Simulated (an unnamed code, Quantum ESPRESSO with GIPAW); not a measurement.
**Solid-state NMR of AlPO4 by GIPAW**

Wanted: NMR shieldings and quadrupolar couplings for each site of AlPO4.

Main program and level: Quantum ESPRESSO with GIPAW 8.0dev (patched build); DFT, PBEsol, plane-wave PAW (pslibrary 1.0.0 recipes), scalar-relativistic, GIPAW; a patched development version of the program.

### Step 1. The starting structure

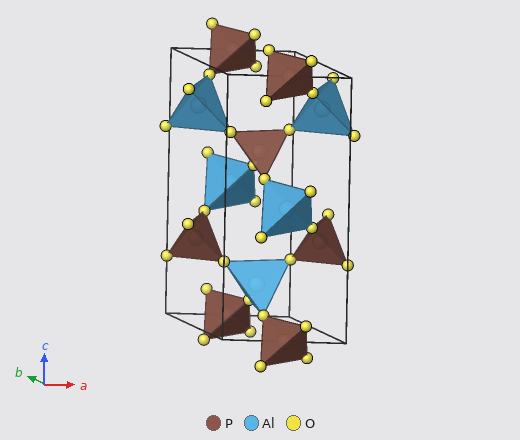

The cell as given, slightly off an axis (phosphorus brown, aluminium blue, oxygen yellow). Some periodic images of atoms are drawn too.

The cell is a computed entry of the Materials Project; it need not be the form that is stable at ambient conditions.

This structure had its atoms relaxed beforehand (DFT, PBEsol, plane-wave PAW (pslibrary 1.0.0 recipes), Quantum ESPRESSO with GIPAW), starting from the database entry, since shieldings follow bond lengths closely.

### Step 2. The SCF step

First the ground state. The response equations take the occupied wavefunctions as exact, so conv_thr is set much tighter than for an energy. No empty states are asked for: the response is solved without them. The mesh has a spacing of 0.48 Å⁻¹ at most. The PAW files were made with ld1.x from the pslibrary 1.0.0 recipes, with GIPAW reconstruction switched on.

File scf.in:

```
&control
  calculation = 'scf'
  prefix = 'x'
  outdir = './tmp/'
  pseudo_dir = './'
/
&system
  ibrav = 0
  nat = 18
  ntyp = 3
  ecutwfc = 55
  ecutrho = 330
  nbnd = 48
/
&electrons
  conv_thr = 1.0d-10
  mixing_beta = 0.7
  electron_maxstep = 100
/
ATOMIC_SPECIES
  P 30.974 P.pbesol-n-kjpaw_psl.1.0.0-gipaw.UPF
  Al 26.982 Al.pbesol-n-kjpaw_psl.1.0.0-gipaw.UPF
  O 15.999 O.pbesol-n-kjpaw_psl.1.0.0-gipaw.UPF
CELL_PARAMETERS angstrom
  5.11334357 0.00000000 0.00000000
  -2.55667178 4.42828543 0.00000000
  0.00000000 0.00000000 11.25435508
ATOMIC_POSITIONS crystal
  P 0.00000000 0.50000000 0.33333333
  P 0.50000000 0.50000000 0.66666667
  P 0.50000000 0.00000000 0.00000000
  Al 0.50000000 0.00000000 0.50000000
  Al 0.00000000 0.50000000 0.83333333
  Al 0.50000000 0.50000000 0.16666667
  O 0.22392560 0.80718318 0.92236688
  O 0.58325758 0.80718318 0.07763312
  O 0.58325758 0.77607440 0.58903354
  O 0.77607440 0.19281682 0.92236688
  O 0.19281682 0.77607440 0.41096646
  O 0.19281682 0.41674242 0.25570021
  O 0.80718318 0.22392560 0.41096646
  O 0.41674242 0.22392560 0.58903354
  O 0.41674242 0.19281682 0.07763312
  O 0.22392560 0.41674242 0.74429979
  O 0.80718318 0.58325758 0.25570021
  O 0.77607440 0.58325758 0.74429979
K_POINTS automatic
  3 3 2 0 0 0
```

Started as:

```bash
mpirun -np 4 pw.x -nk 4 -in scf.in > scf.out
```

The program printed:

```text
using ibrav=0 with symmetry is DISCOURAGED, use correct ibrav instead

     bravais-lattice index     =            0
     lattice parameter (alat)  =       9.6628  a.u.
     unit-cell volume          =    1719.7202 (a.u.)^3
     number of atoms/cell      =           18
     number of atomic types    =            3
     number of electrons       =        96.00
     number of Kohn-Sham states=           48
     kinetic-energy cutoff     =      55.0000  Ry
     charge density cutoff     =     330.0000  Ry
     scf convergence threshold =      1.0E-10
     mixing beta               =       0.7000
     number of iterations used =            8  plain     mixing
     Exchange-correlation= SLA-PW-PSX-PSC
                           (   1   4  10   8   0   0   0)
[...]
P                 5.00    30.97400     P ( 1.00)
     Al                3.00    26.98200     Al( 1.00)
     O                 6.00    15.99900     O ( 1.00)

     12 Sym. Ops. (no inversion) found ( 8 have fractional translation)
[...]
number of k points=     6
[...]
Dense  grid:   173949 G-vectors     FFT dimensions: (  60,  60, 135)

     Smooth grid:    94817 G-vectors     FFT dimensions: (  45,  45, 108)

     Check: negative core charge=   -0.000003

     Initial potential from superposition of free atoms

     starting charge      95.9930, renormalised to      96.0000
     Starting wfcs are   72 randomized atomic wfcs

     Self-consistent Calculation

     iteration #  1     ecut=    55.00 Ry     beta= 0.70
     Davidson diagonalization with overlap
     ethr =  1.00E-02,  avg # of iterations =  2.0

     total energy              =    -770.09914528 Ry
     estimated scf accuracy    <       5.84894147 Ry

     iteration #  2     ecut=    55.00 Ry     beta= 0.70
     Davidson diagonalization with overlap
     ethr =  6.09E-03,  avg # of iterations =  7.0

     total energy              =    -773.77425318 Ry
     estimated scf accuracy    <       1.93806302 Ry

     iteration #  3     ecut=    55.00 Ry     beta= 0.70
     Davidson diagonalization with overlap
     ethr =  2.02E-03,  avg # of iterations =  4.2

     total energy              =    -773.89763053 Ry
     estimated scf accuracy    <       0.57254403 Ry

[...]
total energy              =    -774.29104832 Ry
[...]
iteration # 42     ecut=    55.00 Ry     beta= 0.70
     Davidson diagonalization with overlap
     ethr =  3.47E-13,  avg # of iterations =  4.2

     total energy              =    -774.29104832 Ry
     estimated scf accuracy    <          4.4E-10 Ry

     iteration # 43     ecut=    55.00 Ry     beta= 0.70
     Davidson diagonalization with overlap
     ethr =  3.47E-13,  avg # of iterations =  4.5

     End of self-consistent calculation
     [one-electron energies left out]

!    total energy              =    -774.29104832 Ry
     total all-electron energy =     -5305.273873 Ry
     estimated scf accuracy    <          1.0E-11 Ry

     The total energy is the sum of the following terms:
     one-electron contribution =    -259.94251338 Ry
     hartree contribution      =     179.87539034 Ry
     xc contribution           =    -111.49005553 Ry
     ewald contribution        =    -249.14142804 Ry
     one-center paw contrib.   =    -333.59244171 Ry

     convergence has been achieved in  43 iterations
[...]
JOB DONE.
```

Elapsed: 4.6 min, on 4 MPI ranks of Arm Neoverse V1, shared host; peak memory 1.5 GiB.

It converged in 43 cycles to an estimated accuracy of 1e-11 Ry, on 6 irreducible k-points.

### Step 3. GIPAW: job nmr

The job finds the current that a weak uniform field induces (applied as a long wave, q_gipaw) and the field that this current makes at each nucleus. On atoms with p or d valence electrons much of the paramagnetic part arises close to the nucleus, where the PAW partial waves rebuild the true states. pawproj makes the reconstruction use the PAW data sets' own projectors.

File nmr.in:

```
&inputgipaw
  job = 'nmr'
  prefix = 'x'
  tmp_dir = './tmp/'
  restart_mode = 'from_scratch'
  verbosity = 'low'
  q_gipaw = 0.01
  spline_ps = .true.
  conv_threshold = 1.0d-11
  use_nmr_macroscopic_shape = .false.
  pawproj(1) = .true.
  pawproj(2) = .true.
  pawproj(3) = .true.
/
```

Started as:

```bash
mpirun -np 4 gipaw.x -in nmr.in > nmr.out
```

The program printed:

```text
[banner, memory and clock lines left out]
[a note of our patched build left out]

     Parallelizing q-star over 1 images

     IMPORTANT: XC functional enforced from input :
     Exchange-correlation= PBESOL
                           (   1   4  10   8   0   0   0)
     Any further DFT definition will be discarded
     Please, verify this is what you really want

     Check: negative core charge=   -0.000003
[...]
WARNING: some symmetry operations do not permute x, y and z, so the susceptibility and the shape term are
     wrong: all shieldings move alike (in wurtzite BN nosym gave 13 and 6 ppm more at 3 and 6 points an axis).
     Run pw.x with nosym, and raise the mesh until the susceptibility stays

     alpha_pv=     40.6304 eV

     spline_ps is .false., expect some extrapolation errors

     q-space interpolation up to    66.00 Rydberg

     GIPAW job: nmr
     NMR macroscopic correction: no
[...]
Computing the magnetic susceptibility     isolve=0    ethr=  0.1000E-10
     Starting from scratch
     k-point #    1 of     6      pool #  1    cpu time:       2.2
[...]
End of magnetic susceptibility calculation

     f-sum rule (1st term):
           -90.7605          0.0000          0.0000
             0.0000        -90.7605         -0.0000
             0.0000          0.0000        -90.7602

     f-sum rule (2nd term):
            -2.1980          0.0000          0.0000
             0.0000         -2.1980          0.0000
            -0.0000         -0.0000         -2.1948

     f-sum rule (should be   -92.9499):
           -92.9585          0.0000          0.0000
             0.0000        -92.9585         -0.0000
            -0.0000         -0.0000        -92.9550

[... susceptibilities left out ...]
     Contributions to the NMR chemical shifts: -------------------------------

     Macroscopic shape contribution in ppm:                    0.00
             0.0000          0.0000          0.0000
             0.0000          0.0000          0.0000
             0.0000          0.0000          0.0000

     Core contribution in ppm:

     Atom  1  P   pos: ( -0.250000  0.433013  0.733659)  core sigma:         907.87
     Atom  2  P   pos: (  0.250000  0.433013  1.467318)  core sigma:         907.87
     Atom  3  P   pos: (  0.500000  0.000000  0.000000)  core sigma:         907.87
     Atom  4  Al  pos: (  0.500000  0.000000  1.100489)  core sigma:         765.91
     Atom  5  Al  pos: ( -0.250000  0.433013  1.834148)  core sigma:         765.91
     Atom  6  Al  pos: (  0.250000  0.433013  0.366830)  core sigma:         765.91
     Atom  7  O   pos: ( -0.179666  0.699041  2.030109)  core sigma:         270.50
     Atom  8  O   pos: (  0.179666  0.699041  0.170869)  core sigma:         270.50
     Atom  9  O   pos: (  0.195220  0.672100  1.296450)  core sigma:         270.50
     Atom 10  O   pos: (  0.679666  0.166984  2.030109)  core sigma:         270.50
     Atom 11  O   pos: ( -0.195220  0.672100  0.904528)  core sigma:         270.50
     Atom 12  O   pos: ( -0.015554  0.360910  0.562790)  core sigma:         270.50
     Atom 13  O   pos: (  0.695220  0.193925  0.904528)  core sigma:         270.50
     Atom 14  O   pos: (  0.304780  0.193925  1.296450)  core sigma:         270.50
     Atom 15  O   pos: (  0.320334  0.166984  0.170869)  core sigma:         270.50
     Atom 16  O   pos: (  0.015554  0.360910  1.638187)  core sigma:         270.50
     Atom 17  O   pos: (  0.515554  0.505116  0.562790)  core sigma:         270.50
     Atom 18  O   pos: (  0.484446  0.505116  1.638187)  core sigma:         270.50

     Bare contribution in ppm:

     Atom  1  P   pos: ( -0.250000  0.433013  0.733659)  bare sigma:         -38.69
[...]
Atom  2  P   pos: (  0.250000  0.433013  1.467318)  bare sigma:         -38.69
[...]
Atom  3  P   pos: (  0.500000  0.000000  0.000000)  bare sigma:         -38.69
[...]
Atom  4  Al  pos: (  0.500000  0.000000  1.100489)  bare sigma:         -16.87
[...]
Atom  5  Al  pos: ( -0.250000  0.433013  1.834148)  bare sigma:         -16.87
[...]
Atom  6  Al  pos: (  0.250000  0.433013  0.366830)  bare sigma:         -16.87
[...]
Atom  7  O   pos: ( -0.179666  0.699041  2.030109)  bare sigma:          53.89
[...]
Atom  8  O   pos: (  0.179666  0.699041  0.170869)  bare sigma:          53.89
[...]
Atom  9  O   pos: (  0.195220  0.672100  1.296450)  bare sigma:          53.89
[...]
Atom 10  O   pos: (  0.679666  0.166984  2.030109)  bare sigma:          53.89
[...]
Atom 11  O   pos: ( -0.195220  0.672100  0.904528)  bare sigma:          53.89
[...]
Atom 12  O   pos: ( -0.015554  0.360910  0.562790)  bare sigma:          53.89
[...]
Atom 13  O   pos: (  0.695220  0.193925  0.904528)  bare sigma:          53.89
[...]
Atom 14  O   pos: (  0.304780  0.193925  1.296450)  bare sigma:          53.89
[...]
Atom 15  O   pos: (  0.320334  0.166984  0.170869)  bare sigma:          53.89
[...]
Atom  5  Al  pos: ( -0.250000  0.433013  1.834148)  para_oo sigma:          -2.40
[...]
Atom  6  Al  pos: (  0.250000  0.433013  0.366830)  para_oo sigma:          -2.40
[...]
Atom  7  O   pos: ( -0.179666  0.699041  2.030109)  para_oo sigma:          -3.26
[...]
Atom  8  O   pos: (  0.179666  0.699041  0.170869)  para_oo sigma:          -3.26
[...]
Atom  9  O   pos: (  0.195220  0.672100  1.296450)  para_oo sigma:          -3.26
[...]
Atom 10  O   pos: (  0.679666  0.166984  2.030109)  para_oo sigma:          -3.26
[...]
Atom 11  O   pos: ( -0.195220  0.672100  0.904528)  para_oo sigma:          -3.26
[...]
Atom 12  O   pos: ( -0.015554  0.360910  0.562790)  para_oo sigma:          -3.26
[...]
Atom 13  O   pos: (  0.695220  0.193925  0.904528)  para_oo sigma:          -3.26
[...]
Atom 14  O   pos: (  0.304780  0.193925  1.296450)  para_oo sigma:          -3.26
[...]
Atom 15  O   pos: (  0.320334  0.166984  0.170869)  para_oo sigma:          -3.26
[...]
Atom 16  O   pos: (  0.015554  0.360910  1.638187)  para_oo sigma:          -3.26
[...]
Atom 17  O   pos: (  0.515554  0.505116  0.562790)  para_oo sigma:          -3.26
[...]
Atom 18  O   pos: (  0.484446  0.505116  1.638187)  para_oo sigma:          -3.26
[...]
Paramagnetic US L_R Q_R contribution in ppm:

     Atom  1  P   pos: ( -0.250000  0.433013  0.733659)  para_lq sigma:          24.46
[...]
Atom  2  P   pos: (  0.250000  0.433013  1.467318)  para_lq sigma:          24.46
[...]
Atom  3  P   pos: (  0.500000  0.000000  0.000000)  para_lq sigma:          24.46
[...]
Atom  4  Al  pos: (  0.500000  0.000000  1.100489)  para_lq sigma:          -0.84
[...]
Atom  5  Al  pos: ( -0.250000  0.433013  1.834148)  para_lq sigma:          -0.84
[...]
Atom  6  Al  pos: (  0.250000  0.433013  0.366830)  para_lq sigma:          -0.84
[...]
Atom  7  O   pos: ( -0.179666  0.699041  2.030109)  para_lq sigma:        -203.43
[...]
Atom  8  O   pos: (  0.179666  0.699041  0.170869)  para_lq sigma:        -203.43
[...]
Atom  9  O   pos: (  0.195220  0.672100  1.296450)  para_lq sigma:        -203.43
[...]
Atom 10  O   pos: (  0.679666  0.166984  2.030109)  para_lq sigma:        -203.43
[...]
Atom 11  O   pos: ( -0.195220  0.672100  0.904528)  para_lq sigma:        -203.43
[...]
Atom 12  O   pos: ( -0.015554  0.360910  0.562790)  para_lq sigma:        -203.43
[...]
Atom 13  O   pos: (  0.695220  0.193925  0.904528)  para_lq sigma:        -203.43
[...]
Atom 14  O   pos: (  0.304780  0.193925  1.296450)  para_lq sigma:        -203.43
[...]
Atom 15  O   pos: (  0.320334  0.166984  0.170869)  para_lq sigma:        -203.43
[...]
Atom 16  O   pos: (  0.015554  0.360910  1.638187)  para_lq sigma:        -203.43
[...]
Atom 17  O   pos: (  0.515554  0.505116  0.562790)  para_lq sigma:        -203.43
[...]
Atom 18  O   pos: (  0.484446  0.505116  1.638187)  para_lq sigma:        -203.43
[...]
Total NMR chemical shifts in ppm: ---------------------------------------
     (adopting the Simpson convention for anisotropy and asymmetry)-----------

     Atom  1  P   pos: ( -0.250000  0.433013  0.733659)  Total sigma:         315.66
           313.1511         -2.2276          0.0000
            -2.2276        315.7234         -0.0000
             0.0000         -0.0000        318.1175

     P       1    anisotropy:     -5.70    eta:    0.2917
[...]
Atom  2  P   pos: (  0.250000  0.433013  1.467318)  Total sigma:         315.66
[... its tensor is left out ...]
     Atom  3  P   pos: (  0.500000  0.000000  0.000000)  Total sigma:         315.66
[... its tensor is left out ...]
     Atom  4  Al  pos: (  0.500000  0.000000  1.100489)  Total sigma:         516.06
           511.6458          0.0000         -0.0000
             0.0000        517.8689         -0.0000
             0.0000          0.0000        518.6797

     Al      4    anisotropy:     -6.63    eta:    0.1835
[...]
Atom  5  Al  pos: ( -0.250000  0.433013  1.834148)  Total sigma:         516.06
[... its tensor is left out ...]
     Atom  6  Al  pos: (  0.250000  0.433013  0.366830)  Total sigma:         516.06
[... its tensor is left out ...]
     Atom  7  O   pos: ( -0.179666  0.699041  2.030109)  Total sigma:         187.27
           181.9555         29.5573         28.3095
            31.6721        192.6704         34.7960
            29.6154         33.9816        187.1731

     O       7    anisotropy:     94.66    eta:    0.0166
[...]
Atom  8  O   pos: (  0.179666  0.699041  0.170869)  Total sigma:         187.27
[... its tensor is left out ...]
     Atom  9  O   pos: (  0.195220  0.672100  1.296450)  Total sigma:         187.27
[... its tensor is left out ...]
     Atom 10  O   pos: (  0.679666  0.166984  2.030109)  Total sigma:         187.27
[... its tensor is left out ...]
     Atom 11  O   pos: ( -0.195220  0.672100  0.904528)  Total sigma:         187.27
[... its tensor is left out ...]
     Atom 12  O   pos: ( -0.015554  0.360910  0.562790)  Total sigma:         187.27
[... its tensor is left out ...]
     Atom 13  O   pos: (  0.695220  0.193925  0.904528)  Total sigma:         187.27
[... its tensor is left out ...]
     Atom 14  O   pos: (  0.304780  0.193925  1.296450)  Total sigma:         187.27
[... its tensor is left out ...]
     Atom 15  O   pos: (  0.320334  0.166984  0.170869)  Total sigma:         187.27
[... its tensor is left out ...]
     Atom 16  O   pos: (  0.015554  0.360910  1.638187)  Total sigma:         187.27
[... its tensor is left out ...]
     Atom 17  O   pos: (  0.515554  0.505116  0.562790)  Total sigma:         187.27
[... its tensor is left out ...]
     Atom 18  O   pos: (  0.484446  0.505116  1.638187)  Total sigma:         187.27
[... its tensor is left out ...]
```

Wall time 15 min (4 MPI ranks); peak memory 0.8 GiB; 60 min of CPU time.

The f-sum rule is met to 0.0086 of 92.9 (0.009 %). Converged shieldings require that this miss be small, but a small miss does not prove them. gipaw.x warns that with these symmetry operations the susceptibility and the shape term are unreliable; the other terms are not touched.

From the symmetric part of each tensor, with principal values σ11 ≤ σ22 ≤ σ33: σ_iso is their mean, the span is σ33 − σ11 and the skew 3(σ_iso − σ22)/span. (gipaw.x prints an anisotropy in another convention.)

```
site  atom no.  atoms in cell  σ_iso (ppm)  span (ppm)   skew
   P         1              3        315.7         6.3  -0.65
  Al         4              3        516.1         7.0  -0.77
   O         7             12        187.3        95.2   0.98
```

The macroscopic shape term is switched off. For a spherical sample the valence susceptibility of this run would add about 7 ppm to every site, a rough estimate, since the susceptibility converges slowly and lacks part of the PAW terms, above all in hexagonal and trigonal cells. Differences within the crystal don't depend on it, but shieldings of different compounds can't be compared to better than a few ppm without it.

In this run the largest span is that of O (site symmetry 1), with principal values 155.2, 156.2 and 250.4 ppm.

How the isotropic values are made up (ppm). The core part is that of the free atom's core; bare is the current of the smooth valence states; the last two are what the PAW spheres add to the diamagnetic and the paramagnetic current:

```
site   core   bare  reconstruction, dia  reconstruction, para
   P  907.9  -38.7                 -1.9                -551.6
  Al  765.9  -16.9                  2.4                -235.4
   O  270.5   53.9                 18.5                -155.6
```

[end of part 1 of 2]

[Banner, clock, file and message-heading lines were taken out of the pw.x and gipaw.x logs.]

[Logs are printed without paths, hosts, clocks, repeated set-up lines and the standing remarks that a program may print on its own settings, such as how far it seeks lower states.]

[Hosts, paths, dates, database ids (printed as entryN), source tags and the programs' standing remarks are cut or masked in the printed files.]

[Where no reference line passes its bar on scatter, no shift is given, so a measured shift of this compound may stand uncompared.]
